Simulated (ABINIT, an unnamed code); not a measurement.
# MgTe (F-43m): one start, several treatments of the self-energy

Wanted: the gap of MgTe (F-43m) under several approximations, with cost.

Program: ABINIT 10.8.3. Level of theory: LDA and many-body steps on it, plane waves. Results are calculated unless marked as measured.

### 1. Starting point

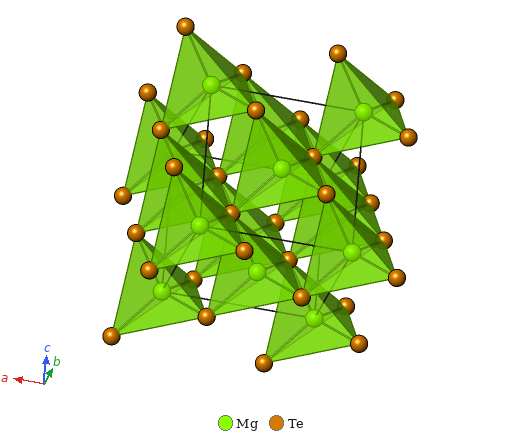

The starting structure, seen from a free direction (magnesium green, tellurium orange). This picture shows the conventional cell, with its axes. Some periodic images of atoms are drawn too.

The cell and positions are those that the Materials Project relaxed with its own functionals (PBE, PBE+U or r2SCAN), kept fixed. Spin-orbit coupling is left out unless a step names it.

### 2. Empty states on the mesh, 4×4×4 mesh, 134 bands

This step: ABINIT 10.8.3; DFT, LDA, plane waves, norm-conserving pseudopotentials.

The sums over transitions need many empty states on a uniform mesh; this step solves for them.

run.abi reads:

```
acell 3*1.0 Angstrom
rprim 
  -0.000000000000 3.231998823900 3.231998823900
  3.231998823900 -0.000000000000 3.231998823900
  3.231998823900 3.231998823900 -0.000000000000
ntypat 2
znucl 12 52
natom 2
typat 1 2
xred 
  0.000000000000 0.000000000000 0.000000000000
  0.750000000000 0.750000000000 0.750000000000
pp_dirpath "pseudos"
pseudos "Mg.upf, Te.upf"
ecut 38
ngkpt 4 4 4
nshiftk 1
shiftk 0 0 0
kptopt 1
chksymbreak 0
iscf -2
irdden 1
istwfk *1
nband 134
nbdbuf 12
tolwfr 1e-09
nstep 60
prtvol 0
indata_prefix "in"
outdata_prefix "out"
tmpdata_prefix "tmp"
```

Started as:

```bash
> OMP_NUM_THREADS=1 mpirun -n 4 abinit run.abi > log
```

Numbers of over 12 decimals in the logs are rounded to 6 here.

The log of the run:

```text
.Version 10.8.3 of ABINIT. v10.8.2 released Aug 2026.

 Symmetries : space group F-4 3 m (#216); Bravais cF (face-center cubic)
[... echo of the input left out ...]
== DATASET  1 ==================================================================
-   mpi_nproc: 4, omp_nthreads: 1 (-1 if OMP is not activated)

--- !DatasetInfo
iteration_state: {dtset: 1, }
dimensions: {natom: 2, nkpt: 8, mband: 134, nsppol: 1, nspinor: 1, nspden: 1, mpw: 5120, }
cutoff_energies: {ecut:  38.0, pawecutdg:  -1.0, }
[...]
2.53831    2.56428    2.56428    2.56428    2.56710    2.56710    2.59867    2.59867
   2.59867    2.72553    2.79881    2.79881    2.79881    2.90212    2.90213    2.90218
   2.90262    2.90263    2.90274    2.90646    2.93622    2.93656
 prteigrs : prtvol=0 or 1, do not print more k-points.

== END DATASET(S) ==============================================================
================================================================================

 -outvars: echo values of variables after computation  --------
            nband         134
             nkpt           8
          spgroup         216
 [... the other variables as echoed above ...]

 Calculation completed.
```

The job ended after 39 s (4 MPI ranks of Intel Xeon Platinum 8559C (Emerald Rapids), shared host; peak memory 0.42 GiB).

This step gave:

| Property | Result |
| --- | --- |
| gap | 2.177 eV |
| k of the valence top | 0, 0, 0 |
| k of the conduction bottom | 0, 0, 0 |
| least direct gap | 2.177 eV |
| k points computed | 8 |
| lowest point of the top converged band, above the valence top | 72.6985 eV |

On this mesh the gap is 2.177 eV.

The density comes from a self-consistent run that is not shown.

### 3. Screening, 4×4×4 mesh, 57 bands, screening to 114.3 eV

The RPA dielectric matrix is built and inverted for each q.

This step: RPA screening on LDA, plane waves, norm-conserving pseudopotentials.

run.abi: that of step 2 with these lines changed.

```diff
@@ -20,10 +20,11 @@
 chksymbreak 0
-iscf -2
-irdden 1
 istwfk *1
-nband 134
-nbdbuf 12
-tolwfr 1e-09
-nstep 60
-prtvol 0
+occopt 1
+irdwfk 1
+optdriver 3
+nband 57
+ecuteps 4.2
+inclvkb 2
+awtr 1
+symchi 1
 indata_prefix "in"
```

The log of the run:

```text
.Version 10.8.3 of ABINIT. v10.8.2 released Aug 2026.

 Symmetries : space group F-4 3 m (#216); Bravais cF (face-center cubic)
[... echo of the input left out ...]
== DATASET  1 ==================================================================
-   mpi_nproc: 4, omp_nthreads: 1 (-1 if OMP is not activated)

--- !DatasetInfo
iteration_state: {dtset: 1, }
dimensions: {natom: 2, nkpt: 8, mband: 57, nsppol: 1, nspinor: 1, nspden: 1, mpw: 5120, }
cutoff_energies: {ecut:  38.0, pawecutdg:  -1.0, }
electrons: {nelect:   2.60000000E+01, charge:   0.00000000E+00, occopt:   1.00000000E+00, tsmear:   1.00000000E-02, }

 SCREENING: Calculation of the susceptibility and dielectric matrices

 Based on a program developped by R.W. Godby, V. Olevano, G. Onida, and L. Reining.
 Incorporated in ABINIT by V. Olevano, G.-M. Rignanese, and M. Torrent.
.Using double precision arithmetic ; gwpc =  8

[... cell and pseudopotentials left out ...]
--------------------------------------------------------------------------------

 ==== K-mesh for the wavefunctions ====
 Number of points in the irreducible wedge :     8
[... list of points left out ...]
 Together with 24 symmetry operations and time-reversal symmetry
 yields    64 points in the full Brillouin Zone.

 ==== Q-mesh for the screening function ====
 Number of points in the irreducible wedge :     8
[... list of points left out ...]
 Together with 24 symmetry operations and time-reversal symmetry
 yields    64 points in the full Brillouin Zone.

 setmesh: FFT mesh size selected  =    32x   32x   32
          total number of points  =        32768

 vcoul_init : cutoff-mode = AUXILIARY_FUNCTION
 q-points for optical limit:   1
     1)      0.000010    0.000020    0.000030

- screening: taking advantage of time-reversal symmetry
- Maximum band index for partially occupied states nbvw = 13
- Remaining bands to be divided among processors   nbcw = 44
- Number of bands treated by each node ~11

 Number of electrons calculated from density =   26.0000; Expected =   26.0000
 average of density, n =  0.057060
 r_s =    1.6114
 omega_plasma =   23.0421 [eV]

 calculating chi0 at frequencies [eV] :
  1    0.000000E+00    0.000000E+00
  2    0.000000E+00    2.304211E+01

--------------------------------------------------------------------------------
  q-point number  1        q = ( 0.000000, 0.000000, 0.000000) [r.l.u.]
--------------------------------------------------------------------------------
[... chi0 elements left out ...]
 For q-point:  0.000010 0.000020 0.000030
  dielectric constant =   6.7025
  dielectric constant without local fields =   7.8435

  Average fulfillment of the sum rule on Im[epsilon] for q-point    1 :     41.02  [%]
[... wings left out ...]
  q-point number  2        q = ( 0.250000, 0.000000, 0.000000) [r.l.u.]
--------------------------------------------------------------------------------
[... chi0 elements left out ...]
  Average fulfillment of the sum rule on Im[epsilon] for q-point    2 :     52.79  [%]

 [... 6 further q-points ...]
```

It took 14 s on 4 MPI ranks; peak memory 0.84 GiB.

Numbers from this step:

- ε∞ with local fields, on this mesh, along the program's q direction: 6.702
- the same without local fields: 7.843
- plasma frequency: 23.04 eV
- plane waves in the screening matrix: 169

Local fields lower ε∞ by 15 %.

### 4. G0W0, Godby-Needs plasmon pole

The self-energy is evaluated for the states that the input lists, and the levels follow from it, in one-shot runs by the linearised quasiparticle equation.

This step: G0W0 on LDA, plane waves, norm-conserving pseudopotentials.

run.abi: that of step 3 with these lines changed.

```diff
@@ -23,8 +23,15 @@
 irdwfk 1
-optdriver 3
+optdriver 4
 nband 57
+gwcalctyp 0
+ecutsigx 38
+symsigma 1
+nkptgw 1
+kptgw 
+  0.0000000000 0.0000000000 0.0000000000
+bdgw 
+  11 17
 ecuteps 4.2
-inclvkb 2
-awtr 1
-symchi 1
+irdscr 1
+ppmodel 1
 indata_prefix "in"
```

The log of the run:

```text
.Version 10.8.3 of ABINIT. v10.8.2 released Aug 2026.

 Symmetries : space group F-4 3 m (#216); Bravais cF (face-center cubic)
[... echo of the input left out ...]
== DATASET  1 ==================================================================
-   mpi_nproc: 4, omp_nthreads: 1 (-1 if OMP is not activated)

--- !DatasetInfo
iteration_state: {dtset: 1, }
dimensions: {natom: 2, nkpt: 8, mband: 57, nsppol: 1, nspinor: 1, nspden: 1, mpw: 5120, }
cutoff_energies: {ecut:  38.0, pawecutdg:  -1.0, }
electrons: {nelect:   2.60000000E+01, charge:   0.00000000E+00, occopt:   1.00000000E+00, tsmear:   1.00000000E-02, }

 SIGMA: Calculation of the GW corrections

 Based on a program developped by R.W. Godby, V. Olevano, G. Onida, and L. Reining.
 Incorporated in ABINIT by V. Olevano, G.-M. Rignanese, and M. Torrent.
.Using double precision arithmetic ; gwpc =  8

[... cell and pseudopotentials left out ...]
--------------------------------------------------------------------------------

 ==== K-mesh for the wavefunctions ====
 Number of points in the irreducible wedge :     8
[... list of points left out ...]
 Together with 24 symmetry operations and time-reversal symmetry
 yields    64 points in the full Brillouin Zone.

 ==== Q-mesh for screening function ====
 Number of points in the irreducible wedge :     8
[... list of points left out ...]
 Together with 24 symmetry operations and time-reversal symmetry
 yields    64 points in the full Brillouin Zone.

 vcoul_init : cutoff-mode = AUXILIARY_FUNCTION
 q-points for optical limit:   1
     1)      0.000010    0.000020    0.000030
 setmesh: FFT mesh size selected  =    48x   48x   48
          total number of points  =       110592

 Number of electrons calculated from density =   26.0000; Expected =   26.0000
 average of density, n =  0.057060
 r_s =    1.6114
 omega_plasma =   23.0421 [eV]

 === KS Band Gaps ===
  >>>> For spin  1
   Minimum direct gap =   2.1769 [eV], located at k-point      :   0.0000  0.0000  0.0000
   Fundamental gap    =   2.1769 [eV], Top of valence bands at :   0.0000  0.0000  0.0000
                                       Bottom of conduction at :   0.0000  0.0000  0.0000
 SIGMA fundamental parameters:
 PLASMON POLE MODEL  1
 number of plane-waves for SigmaX                 5029
 number of plane-waves for SigmaC and W            169
 number of plane-waves for wavefunctions          5029
 number of bands                                    57
 number of independent spin polarizations            1
 number of spinorial components                      1
 number of k-points in IBZ                           8
 number of q-points in IBZ                           8
 number of symmetry operations                      24
 number of k-points in BZ                           64
 number of q-points in BZ                           64
 number of frequencies for dSigma/dE                 9
 frequency step for dSigma/dE [eV]                0.25
 number of omega for Sigma on real axis              0
 max omega for Sigma on real axis  [eV]           0.00
 zcut for avoiding poles [eV]                     0.10

 EPSILON^-1 parameters (SCR file):
 dimension of the eps^-1 matrix on file            169
 dimension of the eps^-1 matrix used               169
 number of plane-waves for wavefunctions          5029
 number of bands                                    57
 number of q-points in IBZ                           8
 number of frequencies                               2
 number of real frequencies                          1
 number of imag frequencies                          1

 matrix elements of self-energy operator (all in [eV])

 Perturbative Calculation

--- !SelfEnergy_ee
iteration_state: {dtset: 1, }
kpoint     : [   0.000,    0.000,    0.000, ]
spin       : 1
KS_gap     :    2.177
QP_gap     :    3.742
Delta_QP_KS:    1.565
data: !SigmaeeData |
     Band     E0 <VxcDFT>   SigX SigC(E0)      Z dSigC/dE  Sig(E)    E-E0       E
       11   1.467 -12.024 -14.958   1.832   0.786  -0.272 -12.891  -0.866   0.601
       12   1.467 -12.024 -14.958   1.832   0.786  -0.272 -12.891  -0.866   0.601
       13   1.467 -12.024 -14.958   1.832   0.786  -0.272 -12.891  -0.866   0.601
       14   3.644  -9.878  -5.995  -3.019   0.808  -0.237  -9.180   0.699   4.343
       15   6.878  -9.214  -4.419  -3.624   0.796  -0.257  -8.283   0.931   7.809
       16   6.878  -9.214  -4.419  -3.624   0.796  -0.257  -8.283   0.931   7.809
       17   6.878  -9.214  -4.419  -3.624   0.796  -0.257  -8.283   0.931   7.809

== END DATASET(S) ==============================================================
================================================================================

 -outvars: echo values of variables after computation  --------
           etotal      0.0000000000E+00
            nband          57
             nkpt           8
          spgroup         216
 [... the other variables as echoed above ...]

 Calculation completed.
```

Wall time 3.7 s (4 MPI ranks); peak memory 0.66 GiB.

This step gave:

| Property | Result |
| --- | --- |
| G0W0 gap on the points computed | 3.742 eV |
| starting gap on the mesh | 2.177 eV |
| k of the valence top | 0, 0, 0 |
| k of the conduction bottom | 0, 0, 0 |
| Z at the valence top | 0.786 |
| Z at the conduction bottom | 0.808 |
| least direct G0W0 gap on the computed points | 3.742 eV |

The gap on the mesh goes from 2.18 eV to 3.74 eV, a correction of +1.56 eV.

### 5. G0W0, von der Linden-Horsch plasmon pole

run.abi: that of step 4 with these lines changed.

```diff
@@ -35,3 +35,3 @@
 irdscr 1
-ppmodel 1
+ppmodel 3
 indata_prefix "in"
```

The log of the run:

```text
.Version 10.8.3 of ABINIT. v10.8.2 released Aug 2026.

 Symmetries : space group F-4 3 m (#216); Bravais cF (face-center cubic)
[... echo of the input left out ...]
== DATASET  1 ==================================================================
-   mpi_nproc: 4, omp_nthreads: 1 (-1 if OMP is not activated)

--- !DatasetInfo
iteration_state: {dtset: 1, }
dimensions: {natom: 2, nkpt: 8, mband: 57, nsppol: 1, nspinor: 1, nspden: 1, mpw: 5120, }
cutoff_energies: {ecut:  38.0, pawecutdg:  -1.0, }
electrons: {nelect:   2.60000000E+01, charge:   0.00000000E+00, occopt:   1.00000000E+00, tsmear:   1.00000000E-02, }

 SIGMA: Calculation of the GW corrections

 Based on a program developped by R.W. Godby, V. Olevano, G. Onida, and L. Reining.
 Incorporated in ABINIT by V. Olevano, G.-M. Rignanese, and M. Torrent.
.Using double precision arithmetic ; gwpc =  8

[... cell and pseudopotentials left out ...]
--------------------------------------------------------------------------------

 ==== K-mesh for the wavefunctions ====
 Number of points in the irreducible wedge :     8
[... list of points left out ...]
 Together with 24 symmetry operations and time-reversal symmetry
 yields    64 points in the full Brillouin Zone.

 ==== Q-mesh for screening function ====
 Number of points in the irreducible wedge :     8
[... list of points left out ...]
 Together with 24 symmetry operations and time-reversal symmetry
 yields    64 points in the full Brillouin Zone.

 vcoul_init : cutoff-mode = AUXILIARY_FUNCTION
 q-points for optical limit:   1
     1)      0.000010    0.000020    0.000030
 setmesh: FFT mesh size selected  =    48x   48x   48
          total number of points  =       110592

 Number of electrons calculated from density =   26.0000; Expected =   26.0000
[...]
number of q-points in BZ                           64
 number of frequencies for dSigma/dE                 9
 frequency step for dSigma/dE [eV]                0.25
 number of omega for Sigma on real axis              0
 max omega for Sigma on real axis  [eV]           0.00
 zcut for avoiding poles [eV]                     0.10

 EPSILON^-1 parameters (SCR file):
 dimension of the eps^-1 matrix on file            169
 dimension of the eps^-1 matrix used               169
 number of plane-waves for wavefunctions          5029
 number of bands                                    57
 number of q-points in IBZ                           8
 number of frequencies                               2
 number of real frequencies                          1
 number of imag frequencies                          1

 matrix elements of self-energy operator (all in [eV])

 Perturbative Calculation

--- !SelfEnergy_ee
iteration_state: {dtset: 1, }
kpoint     : [   0.000,    0.000,    0.000, ]
spin       : 1
KS_gap     :    2.177
QP_gap     :    3.850
Delta_QP_KS:    1.673
data: !SigmaeeData |
     Band     E0 <VxcDFT>   SigX SigC(E0)      Z dSigC/dE  Sig(E)    E-E0       E
       11   1.467 -12.024 -14.958   1.514   0.862  -0.160 -13.248  -1.224   0.243
       12   1.467 -12.024 -14.958   1.514   0.862  -0.160 -13.248  -1.224   0.243
       13   1.467 -12.024 -14.958   1.514   0.862  -0.160 -13.248  -1.224   0.243
       14   3.644  -9.878  -5.995  -3.374   0.880  -0.137  -9.430   0.449   4.093
       15   6.878  -9.214  -4.419  -3.930   0.877  -0.140  -8.456   0.758   7.636
       16   6.878  -9.214  -4.419  -3.930   0.877  -0.140  -8.456   0.758   7.636
       17   6.878  -9.214  -4.419  -3.930   0.877  -0.140  -8.456   0.758   7.636

== END DATASET(S) ==============================================================
================================================================================

 -outvars: echo values of variables after computation  --------
           etotal      0.0000000000E+00
            nband          57
             nkpt           8
          spgroup         216
 [... the other variables as echoed above ...]

 Calculation completed.
```

It took 3.3 s on 4 MPI ranks; peak memory 0.64 GiB.

This step gave:

```yaml
g0w0_gap_on_the_points_computed: 3.85 eV
starting_gap_on_the_mesh: 2.177 eV
k_of_the_valence_top: 0, 0, 0
k_of_the_conduction_bottom: 0, 0, 0
z_at_the_valence_top: 0.862
z_at_the_conduction_bottom: 0.88
least_direct_g0w0_gap_on_the_computed_points: 3.85 eV
```

Against G0W0 in ABINIT (4×4×4 mesh, 57 bands, screening to 114.3 eV, Godby-Needs plasmon pole), the gap moves by +0.108 eV.

### 6. G0W0, Hybertsen-Louie plasmon pole

run.abi: that of step 5 with these lines changed.

```diff
@@ -35,3 +35,3 @@
 irdscr 1
-ppmodel 3
+ppmodel 2
 indata_prefix "in"
```

The log of the run:

```text
.Version 10.8.3 of ABINIT. v10.8.2 released Aug 2026.

 Symmetries : space group F-4 3 m (#216); Bravais cF (face-center cubic)
[... echo of the input left out ...]
== DATASET  1 ==================================================================
-   mpi_nproc: 4, omp_nthreads: 1 (-1 if OMP is not activated)

--- !DatasetInfo
iteration_state: {dtset: 1, }
dimensions: {natom: 2, nkpt: 8, mband: 57, nsppol: 1, nspinor: 1, nspden: 1, mpw: 5120, }
cutoff_energies: {ecut:  38.0, pawecutdg:  -1.0, }
[...]
15   6.878  -9.214  -4.419  -3.858   0.865  -0.155  -8.403   0.810   7.688
       16   6.878  -9.214  -4.419  -3.858   0.865  -0.155  -8.403   0.810   7.688
       17   6.878  -9.214  -4.419  -3.858   0.865  -0.155  -8.403   0.810   7.688

== END DATASET(S) ==============================================================
================================================================================

 -outvars: echo values of variables after computation  --------
           etotal      0.0000000000E+00
            nband          57
             nkpt           8
          spgroup         216
 [... the other variables as echoed above ...]

 Calculation completed.
```

It took 3.7 s on 4 MPI ranks; peak memory 0.65 GiB.

This step gave:

```
G0W0 gap on the points computed              : 3.786 eV
starting gap on the mesh                     : 2.177 eV
k of the valence top                         : 0, 0, 0
k of the conduction bottom                   : 0, 0, 0
least direct G0W0 gap on the computed points : 3.786 eV
```

Against G0W0 in ABINIT (4×4×4 mesh, 57 bands, screening to 114.3 eV, Godby-Needs plasmon pole), the gap moves by +0.044 eV.

### 7. One-shot COHSEX

This step: one-shot COHSEX on LDA, plane waves, norm-conserving pseudopotentials.

run.abi: that of step 6 with these lines changed.

```diff
@@ -25,3 +25,3 @@
 nband 57
-gwcalctyp 0
+gwcalctyp 7
 ecutsigx 38
@@ -35,3 +35,2 @@
 irdscr 1
-ppmodel 2
 indata_prefix "in"
```

The log of the run:

```text
.Version 10.8.3 of ABINIT. v10.8.2 released Aug 2026.

 Symmetries : space group F-4 3 m (#216); Bravais cF (face-center cubic)
[... echo of the input left out ...]
== DATASET  1 ==================================================================
-   mpi_nproc: 4, omp_nthreads: 1 (-1 if OMP is not activated)

--- !DatasetInfo
iteration_state: {dtset: 1, }
dimensions: {natom: 2, nkpt: 8, mband: 57, nsppol: 1, nspinor: 1, nspden: 1, mpw: 5120, }
cutoff_energies: {ecut:  38.0, pawecutdg:  -1.0, }
[...]
15   6.878  -9.214  -4.419  -4.902   1.000   0.000  -9.321  -0.108   6.770
       16   6.878  -9.214  -4.419  -4.902   1.000   0.000  -9.321  -0.108   6.770
       17   6.878  -9.214  -4.419  -4.902   1.000   0.000  -9.321  -0.108   6.770

== END DATASET(S) ==============================================================
================================================================================

 -outvars: echo values of variables after computation  --------
           etotal      0.0000000000E+00
            nband          57
             nkpt           8
          spgroup         216
 [... the other variables as echoed above ...]

 Calculation completed.
```

Wall time 2.9 s (4 MPI ranks); peak memory 0.22 GiB; 10 s of CPU time.

This step gave:

```yaml
quasiparticle_gap_on_the_points_computed: 4.384 eV
starting_gap_on_the_mesh: 2.177 eV
k_of_the_valence_top: 0, 0, 0
k_of_the_conduction_bottom: 0, 0, 0
least_direct_quasiparticle_gap_on_the_computed_points: 4.384 eV
```

Against G0W0 in ABINIT (4×4×4 mesh, 57 bands, screening to 114.3 eV, Godby-Needs plasmon pole), the gap moves by +0.642 eV.

(Part 1 of 2 ends here.)

[Paths, hosts, dates, memory and timing lines, banners, echoed tables and standing remarks are left out of the program output.]

[Logs are printed without paths, hosts, clocks, repeated set-up lines and the standing remarks that a program may print on its own settings, such as how far it seeks lower states.]

[Runs of the session that timed out or met a known fault of the program may be left out.]

[Hosts, paths, dates, database ids (printed as entryN), source tags and the programs' standing remarks are cut or masked in the printed files.]

[G0W0 gaps are taken among the corrected bands and points alone; a level outside them can change the order at an edge.]

[Where the unnamed code stands beside ABINIT at settings called matched, ABINIT's density can come from a denser mesh and the files from another edition; pairs whose starting gaps differed by over 0.03 eV were left out, so agreement reads better than it is.]
